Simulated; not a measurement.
# WS2: phonon calculation

System: WS2 (R3m, 3 atoms in the cell).
Method: DFT, PBEsol, PAW with the program's default frozen-core files, scalar-relativistic; harmonic phonons by finite displacements, no spin polarisation.

The structure derives from an entry of the Crystallography Open Database. It belongs to a series of runs on one base structure; here: zone-centre phonons by PAW under 4 GPa.

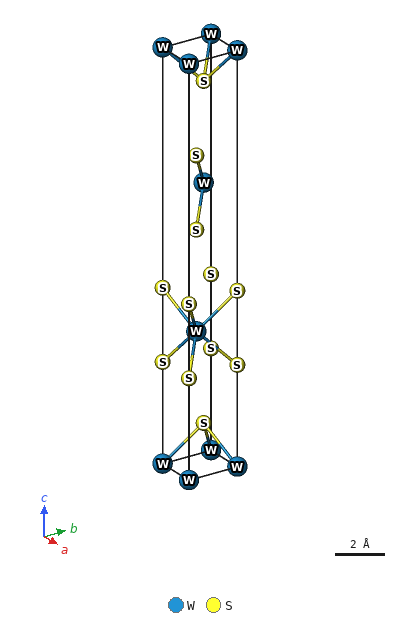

Fig. 1: The input geometry (ball-and-stick view of the cell 3 times as large as that of the calculation, set on its symmetry axes, seen slightly off an axis). An atom can appear more than once, as a periodic image. Near neighbours in the periodic cell (some may lie outside the picture): W has 6 S at 2.39 Å; S has 3 W at 2.39 Å.

Results in brief

| quantity | value |
| --- | --- |
| outcome | converged |
| space group (tolerance 0.01 Å) | R3m (160) |
| electrons treated | 26 |
| free energy | −12029.0280 eV |
| Fermi energy | 13.103 eV |
| gap on the k-point mesh | 0.87 eV |
| largest force (length of the vector) | 0.001 eV/Å |
| hardware | 1 thread of Intel Xeon (Granite Rapids), 32 GiB of memory available, shared host |
| wall time | 34 s |
| peak memory | 0.55 GiB |

Notes

Spin–orbit coupling is left out, which matters for W.

Input
```yaml
crystal:
  lattice:
    - [1.56037250284, 0.90088148455, 5.86814707552]
    - [-1.56037250284, 0.90088148455, 5.86814707552]
    - [0.0, -1.80176296911, 5.86814707552]
  atoms:
    - { symbol: W, position: [-0.000640362714, -0.000640362714, -0.000640362714] }
    - { symbol: S, position: [0.755079529477, 0.755079529477, 0.755079529477] }
    - { symbol: S, position: [0.576860833238, 0.576860833238, 0.576860833238] }
kpoints:
  mp_grid: { grid: [8, 8, 8] }
scf:
  occupations: { method: fixed }
hamiltonian:
  xc: pbesol
  pseudopotentials: { kind: paw }
phonons:
  supercell: [1, 1, 1]
```

Command:
```bash
dft run input.yaml --threads 1 --pin off --max-ram 3072MiB --backend cpu --events-out ev --progress --plain --runs-dir out
```

The program's output
```
Engine: dft, x86_64-unknown-linux-gnu
Pseudopotentials: kind: paw
Pseudopotential: W, paw, valence charge 14, recommended cutoff 420 eV (normal), W.paw
Pseudopotential: S, paw, valence charge 6, recommended cutoff 420 eV (normal), S.paw
Functional definition: PBEsol
  exchange = pbesol_x
  correlation = pbesol_c
Crystal: 3 atoms, lattice volume = 49.494 Å³
Basis set: ecut = 420 eV, 973 PW (Γ), exchange–correlation on 90×90×90 points (8 copies of the dense FFT grid, shifted against one another)
Bands: 17, of which v1, the nominal top of the filled ones, is band 13 counted from 1 (12 counted from 0)
Symmetry: 6 space group operations
k-points: 65 of 512 (time reversal used)
Non-local potential: W, projectors of the file, l = 0: 3, l = 1: 2, l = 2: 2, l = 3: 1
Non-local potential: S, projectors of the file, l = 0: 2, l = 1: 2, l = 2: 2
PAW form: soft (Blöchl's): semilocal exchange-correlation on the pseudo side does not see the compensation charge
PAW frozen core: W, regenerated for the run's functional, and the local potential with it (the file was generated under x = pbe(κ = 0.804, μ = 0.2195149727645171), c = pbe(β = 0.06672455060314922))
PAW frozen core: S, regenerated for the run's functional, and the local potential with it (the file was generated under x = pbe(κ = 0.804, μ = 0.2195149727645171), c = pbe(β = 0.06672455060314922))
PAW one-centre angular grid: W, 590 points (default); XC on 64 Gauss nodes
PAW one-centre angular grid: S, 110 points (default); XC on 64 Gauss nodes
Initial density: superposition of atomic densities (neutral atoms: chi_scale 0, normalization atom), corrected by the library's trained network
Initial wavefunctions: pseudopotential atomic-orbital guess
Functional: x = pbesol(κ = 0.804, μ = 0.12345679012345678), c = pbesol(β = 0.046)
SCF iter   1: F=—  HF=-12029.031194 eV  |F-HF|=—  |Δ(HF+E_count)|=         —  Δρ=8.00e-3  dr2=3.73e-2  ethr=1.77e-3  ⟨swp⟩=5.0  Hψ=5476  notcnv=0  defer=115
preconditioner: auto → none  [insulator: Δε(μ)=0.864 eV  Ē_g=8.978 eV  n_scr=16 (ndim 8)  ℏωp=22.4 eV  f_vac=0.004  ε∞_Penn≈7.2]
SCF iter   2: F=—  HF=-12029.038222 eV  |F-HF|=—  |Δ(HF+E_count)|=   7.03e-3  Δρ=6.86e-3  dr2=7.21e-2  ethr=1.43e-4  ⟨swp⟩=2.8  Hψ=2283  notcnv=0  defer=130
SCF iter   3: F=—  HF=-12029.028339 eV  |F-HF|=—  |Δ(HF+E_count)|=   9.88e-3  Δρ=2.95e-3  dr2=7.89e-3  ethr=1.43e-4  ⟨swp⟩=2.5  Hψ=1724  notcnv=0  defer=130
SCF iter   4: F=—  HF=-12029.027827 eV  |F-HF|=—  |Δ(HF+E_count)|=   5.12e-4  Δρ=1.17e-3  dr2=2.76e-4  ethr=3.04e-5  ⟨swp⟩=2.1  Hψ=1454  notcnv=0  defer=130
SCF iter   5: F=—  HF=-12029.028052 eV  |F-HF|=—  |Δ(HF+E_count)|=   2.26e-4  Δρ=2.15e-4  dr2=1.09e-5  ethr=1.06e-6  ⟨swp⟩=2.2  Hψ=1636  notcnv=0  defer=105
SCF iter   6: F=—  HF=-12029.028065 eV  |F-HF|=—  |Δ(HF+E_count)|=   1.23e-5  Δρ=8.26e-5  dr2=1.12e-5  ethr=4.20e-8  ⟨swp⟩=2.0  Hψ=1647  notcnv=0
SCF iter   7: F=—  HF=-12029.028065 eV  |F-HF|=—  |Δ(HF+E_count)|=   1.50e-7  Δρ=1.54e-5  dr2=4.07e-8  ethr=4.20e-8  ⟨swp⟩=2.1  Hψ=1456  notcnv=0
SCF iter   8: F=—  HF=-12029.028014 eV  |F-HF|=—  |Δ(HF+E_count)|=   5.08e-5  Δρ=2.25e-6  dr2=2.23e-9  ethr=1.56e-10  ⟨swp⟩=2.1  Hψ=1861  notcnv=0
SCF iter   9: F=—  HF=-12029.028014 eV  |F-HF|=—  |Δ(HF+E_count)|=  6.95e-10  Δρ=5.97e-7  dr2=9.67e-11  ethr=8.57e-12  ⟨swp⟩=2.3  Hψ=1829  notcnv=0
SCF iter  10: F=-12029.028014 eV  HF=-12029.028014 eV  |F-HF|=3.64e-12  |Δ(HF+E_count)|=  1.62e-10  Δρ=1.31e-7  dr2=5.37e-12  ethr=1.00e-12  ⟨swp⟩=5.8  Hψ=5042  notcnv=0
SCF 1 converged in 10 iterations: F = -12029.028014 eV  dr2 = 5.37e-12
  greatest PAW one-centre occupation: 1.000 electrons in one spin orbital (limit 2), on the W atom at site 0 (counted from 0), in its partial waves of l = 0
Symmetry: 2 space group operations
k-points: 150 of 512 (time reversal used)
Initial density: handed on by an earlier stage of this run
Initial wavefunctions: those handed on with the density
iter 1 solved again at ethr=2.11e-8 eV; its pass at ethr=3.10e-3 eV (dr2=5.50e-6 eV) is discarded
SCF iter   1: F=—  HF=-12029.028018 eV  |F-HF|=—  |Δ(HF+E_count)|=         —  Δρ=1.38e-4  dr2=7.11e-6  ethr=2.11e-8  ⟨swp⟩=3.0  Hψ=13384  notcnv=0  defer=245
preconditioner: auto → none  [insulator: Δε(μ)=0.869 eV  Ē_g=9.026 eV  n_scr=16 (ndim 8)  ℏωp=22.4 eV  f_vac=0.002  ε∞_Penn≈7.2]
SCF iter   2: F=—  HF=-12029.028021 eV  |F-HF|=—  |Δ(HF+E_count)|=   2.83e-6  Δρ=6.99e-5  dr2=4.11e-6  ethr=2.11e-8  ⟨swp⟩=2.1  Hψ=3659  notcnv=0  defer=155
SCF iter   3: F=—  HF=-12029.028021 eV  |F-HF|=—  |Δ(HF+E_count)|=   7.37e-7  Δρ=6.81e-5  dr2=6.87e-6  ethr=1.58e-8  ⟨swp⟩=2.0  Hψ=3595  notcnv=0  defer=92
SCF iter   4: F=—  HF=-12029.028022 eV  |F-HF|=—  |Δ(HF+E_count)|=   4.46e-7  Δρ=1.37e-5  dr2=4.35e-8  ethr=1.58e-8  ⟨swp⟩=2.0  Hψ=3380  notcnv=0  defer=1
SCF iter   5: F=—  HF=-12029.027970 eV  |F-HF|=—  |Δ(HF+E_count)|=   5.23e-5  Δρ=5.33e-6  dr2=3.50e-8  ethr=1.67e-10  ⟨swp⟩=2.0  Hψ=3849  notcnv=0
SCF iter   6: F=—  HF=-12029.027970 eV  |F-HF|=—  |Δ(HF+E_count)|=   6.79e-9  Δρ=1.75e-6  dr2=7.81e-10  ethr=1.35e-10  ⟨swp⟩=2.0  Hψ=3351  notcnv=0
SCF iter   7: F=—  HF=-12029.027970 eV  |F-HF|=—  |Δ(HF+E_count)|=  9.64e-11  Δρ=3.33e-7  dr2=3.78e-11  ethr=3.01e-12  ⟨swp⟩=2.0  Hψ=3857  notcnv=0
SCF iter   8: F=-12029.027970 eV  HF=-12029.027970 eV  |F-HF|=5.46e-12  |Δ(HF+E_count)|=  5.46e-12  Δρ=9.23e-8  dr2=1.66e-12  ethr=1.00e-12  ⟨swp⟩=6.5  Hψ=11801  notcnv=0
SCF 2 converged in 8 iterations: F = -12029.027970 eV  dr2 = 1.66e-12
iter 1 solved again at ethr=1.40e-12 eV; its pass at ethr=3.10e-3 eV (dr2=3.63e-10 eV) is discarded
SCF iter   1: F=—  HF=-12029.027967 eV  |F-HF|=—  |Δ(HF+E_count)|=         —  Δρ=1.16e-6  dr2=2.92e-10  ethr=1.40e-12  ⟨swp⟩=3.2  Hψ=14164  notcnv=0  defer=156
preconditioner: auto → none  [insulator: Δε(μ)=0.867 eV  Ē_g=9.021 eV  n_scr=16 (ndim 8)  ℏωp=22.4 eV  f_vac=0.002  ε∞_Penn≈7.2]
SCF iter   2: F=—  HF=-12029.027972 eV  |F-HF|=—  |Δ(HF+E_count)|=   4.99e-6  Δρ=4.99e-7  dr2=5.66e-11  ethr=1.12e-12  ⟨swp⟩=2.0  Hψ=4208  notcnv=0  defer=156
SCF iter   3: F=—  HF=-12029.027972 eV  |F-HF|=—  |Δ(HF+E_count)|=  3.64e-12  Δρ=2.41e-7  dr2=6.11e-11  ethr=1.00e-12  ⟨swp⟩=2.5  Hψ=3304  notcnv=0  defer=156
SCF iter   4: F=—  HF=-12029.027972 eV  |F-HF|=—  |Δ(HF+E_count)|=  3.64e-12  Δρ=1.36e-7  dr2=1.77e-11  ethr=1.00e-12  ⟨swp⟩=1.4  Hψ=2828  notcnv=0  defer=156
SCF iter   5: F=-12029.027972 eV  HF=-12029.027972 eV  |F-HF|=1.82e-12  |Δ(HF+E_count)|=  1.82e-12  Δρ=5.65e-8  dr2=2.33e-12  ethr=1.00e-12  ⟨swp⟩=5.1  Hψ=11635  notcnv=0
SCF 3 converged in 5 iterations: F = -12029.027972 eV  dr2 = 2.33e-12
iter 1 solved again at ethr=1.99e-8 eV; its pass at ethr=3.10e-3 eV (dr2=5.17e-6 eV) is discarded
SCF iter   1: F=—  HF=-12029.028018 eV  |F-HF|=—  |Δ(HF+E_count)|=         —  Δρ=1.36e-4  dr2=6.99e-6  ethr=1.99e-8  ⟨swp⟩=3.0  Hψ=13387  notcnv=0  defer=238
SCF iter   2: F=—  HF=-12029.028024 eV  |F-HF|=—  |Δ(HF+E_count)|=   5.87e-6  Δρ=6.95e-5  dr2=4.08e-6  ethr=1.99e-8  ⟨swp⟩=2.1  Hψ=3636  notcnv=0  defer=155
SCF iter   3: F=—  HF=-12029.028025 eV  |F-HF|=—  |Δ(HF+E_count)|=   1.13e-6  Δρ=6.73e-5  dr2=6.67e-6  ethr=1.57e-8  ⟨swp⟩=2.0  Hψ=3597  notcnv=0  defer=91
SCF iter   4: F=—  HF=-12029.028023 eV  |F-HF|=—  |Δ(HF+E_count)|=   1.95e-6  Δρ=1.39e-5  dr2=4.48e-8  ethr=1.57e-8  ⟨swp⟩=2.0  Hψ=3369  notcnv=0  defer=1
SCF iter   5: F=—  HF=-12029.027971 eV  |F-HF|=—  |Δ(HF+E_count)|=   5.19e-5  Δρ=5.40e-6  dr2=3.57e-8  ethr=1.72e-10  ⟨swp⟩=2.0  Hψ=3845  notcnv=0
SCF iter   6: F=—  HF=-12029.027971 eV  |F-HF|=—  |Δ(HF+E_count)|=   6.90e-9  Δρ=1.75e-6  dr2=7.55e-10  ethr=1.37e-10  ⟨swp⟩=2.0  Hψ=3353  notcnv=0
SCF iter   7: F=—  HF=-12029.027971 eV  |F-HF|=—  |Δ(HF+E_count)|=  8.91e-11  Δρ=3.51e-7  dr2=3.36e-11  ethr=2.91e-12  ⟨swp⟩=2.2  Hψ=3819  notcnv=0
SCF iter   8: F=-12029.027971 eV  HF=-12029.027971 eV  |F-HF|=3.64e-12  |Δ(HF+E_count)|=  5.46e-12  Δρ=8.34e-8  dr2=1.38e-12  ethr=1.00e-12  ⟨swp⟩=6.4  Hψ=11788  notcnv=0
SCF 4 converged in 8 iterations: F = -12029.027971 eV  dr2 = 1.38e-12
iter 1 solved again at ethr=1.00e-12 eV; its pass at ethr=3.10e-3 eV (dr2=2.53e-10 eV) is discarded
SCF iter   1: F=—  HF=-12029.027964 eV  |F-HF|=—  |Δ(HF+E_count)|=         —  Δρ=9.35e-7  dr2=2.12e-10  ethr=1.00e-12  ⟨swp⟩=3.0  Hψ=14161  notcnv=0  defer=156
preconditioner: auto → none  [insulator: Δε(μ)=0.869 eV  Ē_g=9.027 eV  n_scr=16 (ndim 8)  ℏωp=22.4 eV  f_vac=0.002  ε∞_Penn≈7.2]
SCF iter   2: F=—  HF=-12029.027969 eV  |F-HF|=—  |Δ(HF+E_count)|=   5.00e-6  Δρ=4.73e-7  dr2=6.30e-11  ethr=1.00e-12  ⟨swp⟩=2.0  Hψ=4206  notcnv=0  defer=156
SCF iter   3: F=—  HF=-12029.027969 eV  |F-HF|=—  |Δ(HF+E_count)|=  1.64e-11  Δρ=2.76e-7  dr2=6.33e-11  ethr=1.00e-12  ⟨swp⟩=2.2  Hψ=3041  notcnv=0  defer=156
SCF iter   4: F=—  HF=-12029.027969 eV  |F-HF|=—  |Δ(HF+E_count)|=  9.09e-12  Δρ=1.40e-7  dr2=1.70e-11  ethr=1.00e-12  ⟨swp⟩=1.6  Hψ=2902  notcnv=0  defer=156
SCF iter   5: F=-12029.027969 eV  HF=-12029.027969 eV  |F-HF|=1.82e-12  |Δ(HF+E_count)|=    0.00e0  Δρ=5.87e-8  dr2=3.43e-12  ethr=1.00e-12  ⟨swp⟩=5.1  Hψ=11718  notcnv=0
SCF 5 converged in 5 iterations: F = -12029.027969 eV  dr2 = 3.43e-12
iter 1 solved again at ethr=9.07e-8 eV; its pass at ethr=3.10e-3 eV (dr2=2.36e-5 eV) is discarded
SCF iter   1: F=—  HF=-12029.027981 eV  |F-HF|=—  |Δ(HF+E_count)|=         —  Δρ=2.00e-4  dr2=1.57e-5  ethr=9.07e-8  ⟨swp⟩=3.4  Hψ=13888  notcnv=0  defer=300
preconditioner: auto → none  [insulator: Δε(μ)=0.868 eV  Ē_g=9.024 eV  n_scr=16 (ndim 8)  ℏωp=22.4 eV  f_vac=0.002  ε∞_Penn≈7.2]
SCF iter   2: F=—  HF=-12029.027986 eV  |F-HF|=—  |Δ(HF+E_count)|=   4.10e-6  Δρ=1.07e-4  dr2=1.32e-5  ethr=6.03e-8  ⟨swp⟩=2.0  Hψ=3777  notcnv=0  defer=167
SCF iter   3: F=—  HF=-12029.027983 eV  |F-HF|=—  |Δ(HF+E_count)|=   2.56e-6  Δρ=7.00e-5  dr2=1.55e-6  ethr=5.07e-8  ⟨swp⟩=2.0  Hψ=3463  notcnv=0  defer=96
SCF iter   4: F=—  HF=-12029.027932 eV  |F-HF|=—  |Δ(HF+E_count)|=   5.10e-5  Δρ=2.03e-5  dr2=9.23e-8  ethr=5.98e-9  ⟨swp⟩=2.2  Hψ=3789  notcnv=0
SCF iter   5: F=—  HF=-12029.027932 eV  |F-HF|=—  |Δ(HF+E_count)|=   4.65e-9  Δρ=3.04e-6  dr2=1.72e-9  ethr=3.55e-10  ⟨swp⟩=2.2  Hψ=3841  notcnv=0
SCF iter   6: F=—  HF=-12029.027932 eV  |F-HF|=—  |Δ(HF+E_count)|=  2.42e-10  Δρ=9.39e-7  dr2=1.06e-9  ethr=6.63e-12  ⟨swp⟩=2.2  Hψ=3805  notcnv=0
SCF iter   7: F=—  HF=-12029.027932 eV  |F-HF|=—  |Δ(HF+E_count)|=  1.06e-10  Δρ=5.29e-7  dr2=2.90e-10  ethr=4.09e-12  ⟨swp⟩=2.0  Hψ=3460  notcnv=0
SCF iter   8: F=—  HF=-12029.027932 eV  |F-HF|=—  |Δ(HF+E_count)|=  3.64e-11  Δρ=2.07e-7  dr2=3.45e-11  ethr=1.11e-12  ⟨swp⟩=1.0  Hψ=2611  notcnv=0
SCF iter   9: F=-12029.027932 eV  HF=-12029.027932 eV  |F-HF|=3.64e-12  |Δ(HF+E_count)|=  1.09e-11  Δρ=4.47e-8  dr2=1.10e-12  ethr=1.00e-12  ⟨swp⟩=6.0  Hψ=11072  notcnv=0
SCF 6 converged in 9 iterations: F = -12029.027932 eV  dr2 = 1.10e-12
iter 1 solved again at ethr=4.67e-12 eV; its pass at ethr=3.10e-3 eV (dr2=1.22e-9 eV) is discarded
SCF iter   1: F=—  HF=-12029.027926 eV  |F-HF|=—  |Δ(HF+E_count)|=         —  Δρ=2.01e-6  dr2=6.73e-10  ethr=4.67e-12  ⟨swp⟩=3.0  Hψ=14664  notcnv=0  defer=157
preconditioner: auto → none  [insulator: Δε(μ)=0.867 eV  Ē_g=9.024 eV  n_scr=16 (ndim 8)  ℏωp=22.4 eV  f_vac=0.002  ε∞_Penn≈7.2]
SCF iter   2: F=—  HF=-12029.027931 eV  |F-HF|=—  |Δ(HF+E_count)|=   5.15e-6  Δρ=9.33e-7  dr2=1.10e-10  ethr=2.59e-12  ⟨swp⟩=2.0  Hψ=4203  notcnv=0  defer=157
SCF iter   3: F=—  HF=-12029.027931 eV  |F-HF|=—  |Δ(HF+E_count)|=  2.36e-11  Δρ=3.61e-7  dr2=1.07e-10  ethr=1.00e-12  ⟨swp⟩=3.0  Hψ=3875  notcnv=0  defer=157
SCF iter   4: F=—  HF=-12029.027931 eV  |F-HF|=—  |Δ(HF+E_count)|=  7.28e-12  Δρ=2.30e-7  dr2=6.66e-11  ethr=1.00e-12  ⟨swp⟩=2.2  Hψ=3251  notcnv=0  defer=157
SCF iter   5: F=—  HF=-12029.027931 eV  |F-HF|=—  |Δ(HF+E_count)|=  9.09e-12  Δρ=9.89e-8  dr2=7.81e-12  ethr=1.00e-12  ⟨swp⟩=1.0  Hψ=2550  notcnv=0  defer=157
SCF iter   6: F=-12029.027931 eV  HF=-12029.027931 eV  |F-HF|=7.28e-12  |Δ(HF+E_count)|=    0.00e0  Δρ=3.11e-8  dr2=9.22e-13  ethr=1.00e-12  ⟨swp⟩=5.9  Hψ=10519  notcnv=0
SCF 7 converged in 6 iterations: F = -12029.027931 eV  dr2 = 9.22e-13
SCF converged after 10 iterations
Free energy (F): -12029.028014 eV
Harris-Foulkes:  -12029.028014 eV  (|F-HF|=3.64e-12)
Internal energy: -12029.028014 eV  (E = F + TS)
E sigma→0 (E₀):  -12029.028014 eV
Fermi energy:    13.102884 eV
--- Per-component energies (eV) ---
  E_band       = -157.435779
  E_kinetic    = 669.203255
  E_local      = -1554.182595  (includes V_loc(G=0)·N_el)
  E_nonlocal   = 60.515300
  E_hartree    = 610.499347
  E_xc         = -459.784330
  E_vxc        = -416.429545  (∫ρ·V_xc dr)
  E_paw        = -9604.642470  (= ΣΔE_a)
  E_vpaw       = -137.540823  (= ΣTr[D̂ρ^β])
  E_aug_tail   = -0.000065  (compensation charges beyond the density's cutoff)
  E_ewald      = -1750.982146
  E_core_change = 0.345691  (= ΣΔE_core)
  E_smearing   = -0.000000  (= −TS)
  E_closure    = 0.000000  (closes the sum)
  Σ components = -12029.028014   (vs F -12029.028014, Δ=0.00e0)
--- Forces (eV/Å), atoms counted from 1 ---
  atom   1  W     -0.00000000    -0.00000000     0.00022817
  atom   2  S     -0.00000000    -0.00000000     0.00049124
  atom   3  S      0.00000000     0.00000000    -0.00071896
  max |Σ_I F_I| component: 4.46e-7 eV/Å
--- Band table (eV; the first three rows and the last of 65) ---
  k-point 0: bands = ["-61.5655", "-25.9082", "-25.6782", "-25.6782", "-3.0399", "-0.7405", "4.7804", "9.3882", "9.3882", "10.6411", "10.6411", "11.4472", "11.8187", "15.1399", "15.1399", "15.5565", "15.5565"]
  k-point 1: bands = ["-61.5622", "-25.8967", "-25.7408", "-25.6926", "-2.7579", "-0.6719", "5.1249", "8.7367", "9.6658", "9.8264", "10.2243", "11.4271", "11.8744", "14.7693", "15.2333", "15.3163", "15.6203"]
  k-point 2: bands = ["-61.5542", "-25.8892", "-25.8689", "-25.7273", "-1.9995", "-0.4863", "5.8726", "7.5719", "8.5307", "9.4608", "10.3527", "11.0420", "11.2280", "14.2304", "15.0550", "15.9403", "16.2890"]
  k-point 64: bands = ["-61.5655", "-25.9083", "-25.6782", "-25.6782", "-2.6190", "-1.5238", "6.3474", "8.6273", "9.3553", "9.3553", "10.7104", "10.7104", "13.1029", "15.2350", "15.2350", "15.3737", "15.3737"]
--- Phonons: 6 displaced members + reference (amplitude 0.0025 Å, Σ member SCF iterations 41) ---
  symmetry images taken by strict's conditions (phonons.symmetry_images: auto; settled by no image being taken that strict refuses)
  ASR residual: 4.863e-4 → 0.000e0 eV/Å²; symmetrization residual: 1.552e-4 eV/Å²
  largest component of a force at the reference: 7.2e-4 eV/Å
  ASR residual per site (eV/Å²): 1.17e-4 1.69e-4 4.86e-4
  Γ frequencies (cm⁻¹): 0.00 0.00 0.00 304.83 304.83 359.06 359.06 429.39 440.04
  density of states and harmonic sums: on the 23×23×23 q-mesh, interpolated from the force constants of a 1×1×1 supercell (no non-analytic term)
  largest difference from the sums on the solved wave vectors: F 4.40e-1 eV, S 6.98e-4 and C_V 2.58e-4 eV/K
  zero-point energy: 0.157647 eV/cell   skipped modes (ω ≤ 0): 36, of them read as no rigid motion or as one in doubt: 33 (5.425e-3 modes/cell left out, lowest 0.00 cm⁻¹)   left out of the sums: 6.30e-4 of the cell's modes: C_V's classical limit lies that fraction below 3 k_B per atom; for a crystal, a wire or a layer, F and S can be off by more, and a phonons.interpolated_qmesh denser along its periods is the remedy for the sampling
```
